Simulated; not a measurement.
C2H3BO: single-point calculation

The run: single-point calculation of C2H3BO. Method and program: RKS wB97M-V/def2-TZVPP.

The geometry comes from this level: PBE0-D4/def2-TZVP.

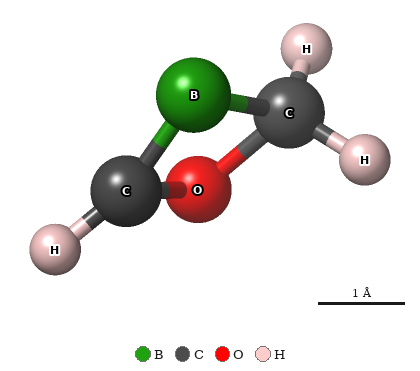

*The structure (ball-and-stick view, seen at a tilt).*

Key numbers

| quantity | value |
| --- | --- |
| outcome | converged |
| total energy | −4841.4065 eV |
| SCF solution under orbital rotations | stable |
| hardware | 2 threads of Arm Neoverse N1, 23 GiB of memory available, shared host |
| wall time | 11 s (CPU time 21 s) |
| peak memory | 0.36 GiB |

Input file
```yaml
crystal:
  periodic: [false, false, false]
  atoms:
    - {symbol: B, position_ang: [0.688361, -0.881552, 0.965926]}
    - {symbol: C, position_ang: [0.268213, -1.790393, 0.007555]}
    - {symbol: O, position_ang: [-0.472602, -0.561216, -0.428155]}
    - {symbol: C, position_ang: [0.257803, 0.452419, 0.301528]}
    - {symbol: H, position_ang: [0.996400, 0.943218, -0.328001]}
    - {symbol: H, position_ang: [-0.421458, 1.143919, 0.794205]}
    - {symbol: H, position_ang: [0.013600, -2.719711, -0.462488]}
basis:
  gaussian: {orbitals: def2-TZVPP}
hamiltonian: {xc: {name: wB97M-V}}
```

Command:
```bash
dft run in.yaml --threads 2 --pin off --events-out ev --progress --plain --max-ram 4352MiB
```

Log
```
Functional definition: wB97M-V
  name "wB97M-V"
  cite "Mardirossian & Head-Gordon, J. Chem. Phys. 144, 214110 (2016) doi:10.1063/1.4952647"
  cite "Becke, J. Chem. Phys. 107, 8554 (1997) doi:10.1063/1.475007"
  cite "Vydrov & Van Voorhis, J. Chem. Phys. 133, 244103 (2010) doi:10.1063/1.3521275"
  # Of w^i u^j: cxij and so on, Table III.
  parameter omega = 0.3/bohr
  parameter cx = 0.15
  parameter cx01 = 1.007
  parameter cx10 = 0.259
  parameter css00 = 0.443
  parameter css04 = -1.437
  parameter css10 = -4.535
  parameter css20 = -3.390
  parameter css43 = 4.278
  parameter cos00 = 1.000
  parameter cos10 = 1.358
  parameter cos20 = 2.924
  parameter cos21 = -8.812
  parameter cos60 = -1.390
  parameter cos61 = 9.142
  parameter b = 6.0
  parameter c = 0.01
  gx(w, u) = 1 - cx + cx01*u + cx10*w
  gss(w, u) = css00 + css04*u^4 + css10*w + css20*w^2 + css43*w^4*u^3
  gos(w, u) = cos00 + cos10*w + (cos20 + cos21*u)*w^2 + (cos60 + cos61*u)*w^6
  exchange = spin_sum(e_x_unif_sr(omega)*gx(b97_w, b97_u_x)) + cx*exact_x_sr(omega) + exact_x_lr(omega)
  correlation = spin_sum(e_c_pw_mod_same_spin*gss(b97_w, b97_u_same))
      + integral(e_c_pw_mod_opposite_spin*gos(b97_w_opposite, b97_u_opposite)) + vv10(b, c)
857 factors; their error is unknown
214 factors; integrals over basis functions are off by at most 9.0e-6 eV
mean field evaluation 1: about -4837.4854 eV, gradient 4.1e1 eV
mean field evaluation 2: about -4836.4541 eV, gradient 4.9e1 eV
mean field evaluation 4: about -4841.3852 eV, gradient 2.6e0 eV
mean field evaluation 8: about -4841.4133 eV, gradient 2.0e-1 eV
mean field evaluation 16: about -4841.4065 eV, gradient 7.4e-4 eV
mean field -4841.40648919 eV, -177.9184068547 hartree, gradient 5.2e-5 eV, S^2 0.000000; 0 other end points of the search recorded, 0 dependent functions left out
reference -4841.40653148 eV, -177.9184084085 hartree; 14, 14 occupied and 152, 152 virtual orbitals, 857 factors
Total energy: -4841.40653148 eV, -177.9184084085 hartree
```
